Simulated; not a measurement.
# ε₂ of Li₂PbSiS₄ by r²SCAN, LDA and PBE

Li₂PbSiS₄ (space group I4̄2m, No. 121), with a = 6.462 Å and c = 7.733 Å. The same cell was run with r²SCAN, LDA and PBE on 6 × 6 × 6 k-points, from independent transitions between the bands. The plot shows ε₂ for a field across the optic axis.

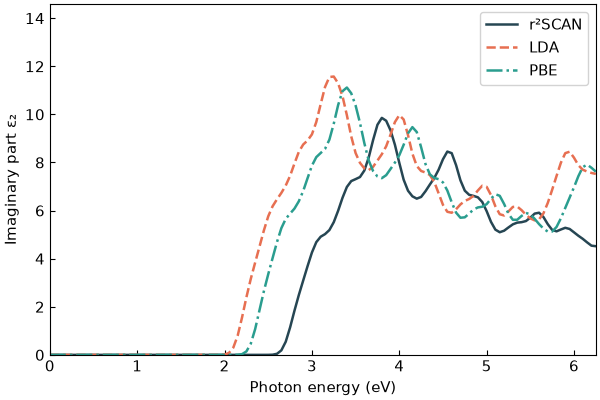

| functional | smallest vertical gap (eV) | ε∞, field across the optic axis |
| --- | --- | --- |
| r²SCAN | 2.82 | 6.69 |
| LDA | 2.26 | 8.18 |
| PBE | 2.44 | 7.64 |

r²SCAN opens the widest vertical gap, 2.82 eV, 0.56 eV more than LDA, and has the lowest ε∞. Small bumps can be left over from the k-mesh. The attraction between electron and hole is left out; it would move strength to lower energies. Local fields are left out. These functionals as a rule give too small a gap, while the missing spin–orbit coupling, sizeable for Pb, as a rule widens it.

Unless a measurement is named, the values are calculated.

Wall times of the underlying runs (SCF and optical response, Li2SiPbS4, 8 atoms, k-mesh 5×5×5, dense mesh 6×6×6), all on 4 threads of Arm Neoverse V2, shared host:

| level | cutoff | wall time |
| --- | --- | --- |
| PBE | 420 eV | 59 s |
| LDA | 420 eV | 58 s |
| r2SCAN | 500 eV | 92 s |
